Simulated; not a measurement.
Geometry relaxation of Ta$_{3}$H (part 1 of 2)

System: Ta$_{3}$H (slab, 4 atoms in the cell).
Method: DFT PBE, scalar-relativistic, plane waves, PAW, PAW set soft_1, no spin polarisation.

The structure derives from an entry of the Crystallography Open Database. The input holds or restrains some coordinates. Forces given for the steps count only the free coordinates. Figures and captions count atoms from 1; the log counts them from 0 in places.

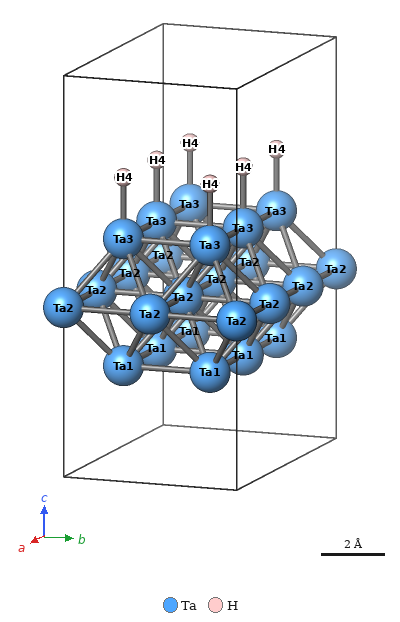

*The structure as given in the input (ball-and-stick view of the 3 × 2 repeat of the cell, with the vacuum cut short, seen slightly off an axis; atoms are numbered from 1 in the order of the input). An atom can appear more than once, as a periodic image.*

Near neighbours in the periodic cell (some may lie outside the picture): Ta has 8 Ta at 2.97 to 2.99 Å; Ta has 12 Ta at 2.97 to 2.99 Å; Ta has 1 H at 2.02 Å and 8 Ta at 2.97 to 2.99 Å; H has 1 Ta at 2.02 Å.

## The input
```yaml
crystal:
  lattice:
    - [2.9861803522, 0.0, 0.0]
    - [0.0, 2.9861803522, 0.0]
    - [0.0, 0.0, 19.6753827814]
  atoms:
    - { symbol: Ta, position: [0.5, 0.5, 0.2032997296] }
    - { symbol: Ta, position: [0.0, 0.0, 0.3094166864] }
    - { symbol: Ta, position: [0.5, 0.5, 0.4155132773] }
    - { symbol: H, position: [0.5, 0.5, 0.5181796408] }
basis:
  ecutwfc: 420
kpoints:
  mp_grid: { grid: [9, 9, 1] }
hamiltonian:
  xc: pbe
  pseudopotentials: { kind: paw, paw: { folder: soft_1 } }
scf:
  occupations: { method: gaussian, width: 0.1 }
output:
  forces: true
  eigenvalues: true
relax:
  adjacent_minimum: "off"
  f_tol: 0.025
  max_steps: 16
  constraints: [{ sites: [0, 1, 2] }, { sites: [3], fix: xy }]
efield:
  axis: 3
  dipole_correction: true
  ramp_width: 0.04
```

Launch command:
```bash
dft run input.yaml --threads 1 --pin off --max-ram 3072MiB --backend cpu --events-out ev --progress --plain --runs-dir out
```

## What the program printed
```
Engine: dft, aarch64-unknown-linux-gnu
Pseudopotentials: kind: paw
Pseudopotential: Ta, paw, valence charge 13, recommended cutoff 420 eV (normal), [file]
Pseudopotential: H, paw, valence charge 1, recommended cutoff 420 eV (normal), [file]
Functional definition: PBE
  parameter kappa = 0.804
  parameter beta = 0.06672455060314922
  exchange = pbe_x(kappa = kappa, mu = beta*pi^2/3)
  correlation = pbe_c(beta = beta)
Crystal: 4 atoms, lattice volume = 175.451 Å³
Basis set: ecut = 420 eV, 3317 PW (Γ), exchange–correlation on 40×40×270 points (8 copies of the dense FFT grid, shifted against one another)
Bands: 24, of which v1, the nominal top of the filled ones, is band 20 counted from 1 (19 counted from 0)
Symmetry: 8 space group operations
Space group: P4mm (ITA 99), of the structure as read, at distance tolerance 5.6e-5 Å
k-points: 15 of 81
Non-local potential: Ta, projectors of the file, l = 0: 3, l = 1: 2, l = 2: 2, l = 3: 1
Non-local potential: H, projectors of the file, l = 0: 2, l = 1: 1
PAW form: soft (Blöchl's): semilocal exchange-correlation on the pseudo side does not see the compensation charge
PAW one-centre angular grid: Ta, 590 points (default); XC on 64 Gauss nodes
PAW one-centre angular grid: H, 110 points (default); XC on 64 Gauss nodes
Initial density: superposition of atomic densities (neutral atoms: chi_scale 0, normalization atom)
Initial wavefunctions: pseudopotential atomic-orbital guess
Functional: x = pbe(κ = 0.804, μ = 0.2195149727645171), c = pbe(β = 0.06672455060314922)
SCF iter   1: F=—  HF=-29813.876426 eV  |F-HF|=—  |Δ(HF+E_count)|=         —  Δρ=4.36e-2  dr2=1.97e1  ethr=3.10e-3  p=-0.000 e·Å  D=-1.42e-6 V/Å  ΔV_dip=0.00 eV  dr2_dipole=4.20e0  V_vac-E_F(+/−)=6.72/6.72 eV  ⟨swp⟩=7.6  Hψ=1780  notcnv=0
efield: sawtooth ramp at fractional position 0.8407 (placed from the atoms, in the widest stretch of the axis that holds none; the zero of the levels goes with the place), width 0.0400; the density the first Hamiltonian is built on has a dipole p = -0.000 e·Å; the dipole correction subtracts the counter field D = -1.42e-6 V/Å, which shifts the + side's vacuum level by +0.00 eV against the − side's; the planar-averaged density in the ramp window peaks in size at 3.7e-6 e/Å³
preconditioner: auto → LDOS  [metal: Δε(μ)=0.117 eV  Ē_g=3.711 eV  σ=0.100 eV  W_gap=0.50  n_scr=24 (ndim 8)  ℏωp=11.2 eV  f_vac=0.523  D(μ)=2.71/eV (n_scr^D=10)  β→1.0]
SCF iter   2: F=—  HF=-29813.538028 eV  |F-HF|=—  |Δ(HF+E_count)|=   3.38e-1  Δρ=4.33e-2  dr2=3.61e1  ethr=3.10e-3  p=-0.302 e·Å  D=-3.11e-1 V/Å  ΔV_dip=6.13 eV  dr2_dipole=2.00e1  V_vac-E_F(+/−)=8.63/2.51 eV  ⟨swp⟩=4.7  Hψ=994  notcnv=0  defer=1  recentre
SCF iter   3: F=—  HF=-29812.013550 eV  |F-HF|=—  |Δ(HF+E_count)|=    1.52e0  Δρ=1.33e-2  dr2=1.27e0  ethr=3.10e-3  p=-0.069 e·Å  D=-7.14e-2 V/Å  ΔV_dip=1.40 eV  dr2_dipole=4.45e-1  V_vac-E_F(+/−)=6.64/5.24 eV  ⟨swp⟩=3.7  Hψ=926  notcnv=0
SCF iter   4: F=—  HF=-29811.888713 eV  |F-HF|=—  |Δ(HF+E_count)|=   1.25e-1  Δρ=2.87e-3  dr2=6.76e-2  ethr=3.10e-3  p=-0.104 e·Å  D=-1.07e-1 V/Å  ΔV_dip=2.11 eV  dr2_dipole=4.06e-3  V_vac-E_F(+/−)=6.68/4.57 eV  ⟨swp⟩=2.1  Hψ=544  notcnv=0
SCF iter   5: F=—  HF=-29811.882590 eV  |F-HF|=—  |Δ(HF+E_count)|=   6.12e-3  Δρ=9.27e-4  dr2=5.17e-3  ethr=1.69e-4  p=-0.100 e·Å  D=-1.03e-1 V/Å  ΔV_dip=2.03 eV  dr2_dipole=3.69e-4  V_vac-E_F(+/−)=6.62/4.59 eV  ⟨swp⟩=2.7  Hψ=694  notcnv=0
SCF iter   6: F=—  HF=-29811.882300 eV  |F-HF|=—  |Δ(HF+E_count)|=   2.90e-4  Δρ=2.64e-4  dr2=6.09e-4  ethr=1.29e-5  p=-0.100 e·Å  D=-1.04e-1 V/Å  ΔV_dip=2.04 eV  dr2_dipole=2.71e-4  V_vac-E_F(+/−)=6.61/4.58 eV  ⟨swp⟩=2.5  Hψ=609  notcnv=0
SCF iter   7: F=—  HF=-29811.882308 eV  |F-HF|=—  |Δ(HF+E_count)|=   7.83e-6  Δρ=8.33e-5  dr2=7.82e-5  ethr=1.52e-6  p=-0.100 e·Å  D=-1.03e-1 V/Å  ΔV_dip=2.02 eV  dr2_dipole=3.31e-5  V_vac-E_F(+/−)=6.61/4.59 eV  ⟨swp⟩=1.9  Hψ=412  notcnv=0
SCF iter   8: F=-29811.882305 eV  HF=-29811.882307 eV  |F-HF|=2.00e-6  |Δ(HF+E_count)|=   7.91e-7  Δρ=2.39e-5  dr2=2.30e-6  ethr=3.91e-8  p=-0.100 e·Å  D=-1.03e-1 V/Å  ΔV_dip=2.02 eV  dr2_dipole=8.83e-7  V_vac-E_F(+/−)=6.60/4.58 eV  ⟨swp⟩=9.2  Hψ=1825  notcnv=0
SCF 1 converged in 8 iterations: F = -29811.882305 eV  dr2 = 2.30e-6
  greatest PAW one-centre occupation: 0.999 electrons in one spin orbital (limit 2), on the Ta atom at site 1 (counted from 0), in its partial waves of l = 0
relax step   1: F+E_penalty+E_count = -29811.88230541 eV  Δ(F+E_penalty+E_count) = +0.000e0 eV  max|allowed force component| = 1.668e0 eV/Å  Δτ_max = 0.0000 Å  (8 SCF iters, dr2 threshold 1.56e-5 eV, accepted)
Initial density: handed on by an earlier stage of this run
Initial wavefunctions: those handed on with the density
iter 1 solved again at ethr=5.06e-4 eV; its pass at ethr=3.10e-3 eV (dr2=2.02e-1 eV) is discarded
SCF iter   1: F=—  HF=-29812.118978 eV  |F-HF|=—  |Δ(HF+E_count)|=         —  Δρ=7.04e-3  dr2=2.03e-1  ethr=5.06e-4  p=-0.100 e·Å  D=-1.03e-1 V/Å  ΔV_dip=2.02 eV  dr2_dipole=3.67e-2  V_vac-E_F(+/−)=6.63/4.61 eV  ⟨swp⟩=1.9  Hψ=1346  notcnv=0
efield: sawtooth ramp at fractional position 0.8407 (handed on by an earlier solve), width 0.0400; the density the first Hamiltonian is built on has a dipole p = -0.100 e·Å; the dipole correction subtracts the counter field D = -1.03e-1 V/Å, which shifts the + side's vacuum level by +2.02 eV against the − side's; the planar-averaged density in the ramp window peaks in size at 1.1e-5 e/Å³
preconditioner: auto → LDOS  [metal: Δε(μ)=0.045 eV  Ē_g=3.293 eV  σ=0.100 eV  W_gap=0.24  n_scr=24 (ndim 8)  ℏωp=11.2 eV  f_vac=0.540  D(μ)=2.73/eV (n_scr^D=10)  β→1.0]
SCF iter   2: F=—  HF=-29812.100280 eV  |F-HF|=—  |Δ(HF+E_count)|=   1.87e-2  Δρ=2.49e-3  dr2=5.24e-2  ethr=5.06e-4  p=-0.090 e·Å  D=-9.33e-2 V/Å  ΔV_dip=1.83 eV  dr2_dipole=1.55e-2  V_vac-E_F(+/−)=6.39/4.56 eV  ⟨swp⟩=2.1  Hψ=535  notcnv=0
SCF iter   3: F=—  HF=-29812.096788 eV  |F-HF|=—  |Δ(HF+E_count)|=   3.49e-3  Δρ=5.82e-4  dr2=1.60e-3  ethr=1.31e-4  p=-0.091 e·Å  D=-9.43e-2 V/Å  ΔV_dip=1.85 eV  dr2_dipole=2.50e-4  V_vac-E_F(+/−)=6.42/4.57 eV  ⟨swp⟩=2.1  Hψ=526  notcnv=0
SCF iter   4: F=—  HF=-29812.096550 eV  |F-HF|=—  |Δ(HF+E_count)|=   2.38e-4  Δρ=1.44e-4  dr2=7.69e-5  ethr=4.00e-6  p=-0.091 e·Å  D=-9.34e-2 V/Å  ΔV_dip=1.84 eV  dr2_dipole=4.74e-7  V_vac-E_F(+/−)=6.41/4.57 eV  ⟨swp⟩=3.1  Hψ=723  notcnv=0
SCF iter   5: F=-29812.096546 eV  HF=-29812.096546 eV  |F-HF|=5.40e-7  |Δ(HF+E_count)|=   4.53e-6  Δρ=5.08e-5  dr2=5.35e-6  ethr=1.92e-7  p=-0.090 e·Å  D=-9.32e-2 V/Å  ΔV_dip=1.83 eV  dr2_dipole=3.59e-7  V_vac-E_F(+/−)=6.41/4.57 eV  ⟨swp⟩=9.1  Hψ=1824  notcnv=0
SCF 2 converged in 5 iterations: F = -29812.096546 eV  dr2 = 5.35e-6
relax step   2: F+E_penalty+E_count = -29812.09654612 eV  Δ(F+E_penalty+E_count) = -2.142e-1 eV  max|allowed force component| = 3.618e-1 eV/Å  Δτ_max = 0.1939 Å  (5 SCF iters, dr2 threshold 1.00e-4 eV, accepted)
SCF iter   1: F=—  HF=-29812.103936 eV  |F-HF|=—  |Δ(HF+E_count)|=         —  Δρ=1.78e-3  dr2=1.14e-2  ethr=2.25e-4  p=-0.090 e·Å  D=-9.32e-2 V/Å  ΔV_dip=1.83 eV  dr2_dipole=1.65e-3  V_vac-E_F(+/−)=6.41/4.58 eV  ⟨swp⟩=2.0  Hψ=746  notcnv=0
efield: sawtooth ramp at fractional position 0.8407 (handed on by an earlier solve), width 0.0400; the density the first Hamiltonian is built on has a dipole p = -0.090 e·Å; the dipole correction subtracts the counter field D = -9.32e-2 V/Å, which shifts the + side's vacuum level by +1.83 eV against the − side's; the planar-averaged density in the ramp window peaks in size at 1.0e-5 e/Å³
preconditioner: auto → LDOS  [metal: Δε(μ)=0.051 eV  Ē_g=3.306 eV  σ=0.100 eV  W_gap=0.27  n_scr=24 (ndim 8)  ℏωp=11.2 eV  f_vac=0.542  D(μ)=2.68/eV (n_scr^D=10)  β→1.0]
SCF iter   2: F=—  HF=-29812.102852 eV  |F-HF|=—  |Δ(HF+E_count)|=   1.08e-3  Δρ=6.20e-4  dr2=2.79e-3  ethr=2.85e-5  p=-0.088 e·Å  D=-9.03e-2 V/Å  ΔV_dip=1.78 eV  dr2_dipole=7.27e-4  V_vac-E_F(+/−)=6.34/4.57 eV  ⟨swp⟩=2.1  Hψ=567  notcnv=0
SCF iter   3: F=—  HF=-29812.102693 eV  |F-HF|=—  |Δ(HF+E_count)|=   1.59e-4  Δρ=1.44e-4  dr2=8.32e-5  ethr=6.98e-6  p=-0.088 e·Å  D=-9.08e-2 V/Å  ΔV_dip=1.79 eV  dr2_dipole=7.85e-6  V_vac-E_F(+/−)=6.35/4.57 eV  ⟨swp⟩=2.0  Hψ=475  notcnv=0
SCF iter   4: F=-29812.102676 eV  HF=-29812.102681 eV  |F-HF|=4.20e-6  |Δ(HF+E_count)|=   1.19e-5  Δρ=4.01e-5  dr2=7.45e-6  ethr=2.05e-8  p=-0.088 e·Å  D=-9.06e-2 V/Å  ΔV_dip=1.78 eV  dr2_dipole=1.19e-8  V_vac-E_F(+/−)=6.35/4.57 eV  ⟨swp⟩=9.8  Hψ=1977  notcnv=0
SCF 3 converged in 4 iterations: F = -29812.102676 eV  dr2 = 7.45e-6
relax step   3: F+E_penalty+E_count = -29812.10267640 eV  Δ(F+E_penalty+E_count) = -6.130e-3 eV  max|allowed force component| = 7.316e-2 eV/Å  Δτ_max = 0.0408 Å  (4 SCF iters, dr2 threshold 8.18e-6 eV, accepted)
SCF iter   1: F=—  HF=-29812.102884 eV  |F-HF|=—  |Δ(HF+E_count)|=         —  Δρ=2.83e-4  dr2=2.79e-4  ethr=6.69e-6  p=-0.088 e·Å  D=-9.06e-2 V/Å  ΔV_dip=1.78 eV  dr2_dipole=4.05e-5  V_vac-E_F(+/−)=6.35/4.57 eV  ⟨swp⟩=2.0  Hψ=684  notcnv=0
efield: sawtooth ramp at fractional position 0.8407 (handed on by an earlier solve), width 0.0400; the density the first Hamiltonian is built on has a dipole p = -0.088 e·Å; the dipole correction subtracts the counter field D = -9.06e-2 V/Å, which shifts the + side's vacuum level by +1.78 eV against the − side's; the planar-averaged density in the ramp window peaks in size at 9.5e-6 e/Å³
preconditioner: auto → LDOS  [metal: Δε(μ)=0.054 eV  Ē_g=3.305 eV  σ=0.100 eV  W_gap=0.29  n_scr=24 (ndim 8)  ℏωp=11.2 eV  f_vac=0.542  D(μ)=2.65/eV (n_scr^D=10)  β→1.0]
SCF iter   2: F=—  HF=-29812.102863 eV  |F-HF|=—  |Δ(HF+E_count)|=   2.14e-5  Δρ=1.13e-4  dr2=8.68e-5  ethr=6.99e-7  p=-0.088 e·Å  D=-9.10e-2 V/Å  ΔV_dip=1.79 eV  dr2_dipole=1.96e-5  V_vac-E_F(+/−)=6.36/4.57 eV  ⟨swp⟩=2.1  Hψ=600  notcnv=0
SCF iter   3: F=—  HF=-29812.102914 eV  |F-HF|=—  |Δ(HF+E_count)|=   5.11e-5  Δρ=2.01e-5  dr2=1.41e-6  ethr=2.17e-7  p=-0.088 e·Å  D=-9.10e-2 V/Å  ΔV_dip=1.79 eV  dr2_dipole=6.85e-8  V_vac-E_F(+/−)=6.36/4.57 eV  ⟨swp⟩=2.6  Hψ=617  notcnv=0
SCF iter   4: F=-29812.102914 eV  HF=-29812.102914 eV  |F-HF|=3.73e-9  |Δ(HF+E_count)|=   2.82e-7  Δρ=4.39e-6  dr2=8.18e-8  ethr=2.50e-10  p=-0.088 e·Å  D=-9.10e-2 V/Å  ΔV_dip=1.79 eV  dr2_dipole=3.66e-11  V_vac-E_F(+/−)=6.36/4.57 eV  ⟨swp⟩=5.3  Hψ=2049  notcnv=0
SCF 4 converged in 4 iterations: F = -29812.102914 eV  dr2 = 8.18e-8
relax step   4: F+E_penalty+E_count = -29812.10291362 eV  Δ(F+E_penalty+E_count) = -2.372e-4 eV  max|allowed force component| = 1.838e-3 eV/Å  Δτ_max = 0.0063 Å  (4 SCF iters, accepted)
```

Timing: the PBE relaxation behind this (4 atoms in its input) took 42 s on one thread of Arm Neoverse N1, with a peak memory of 0.35 GiB. The host was shared with other jobs. The program was a development build.
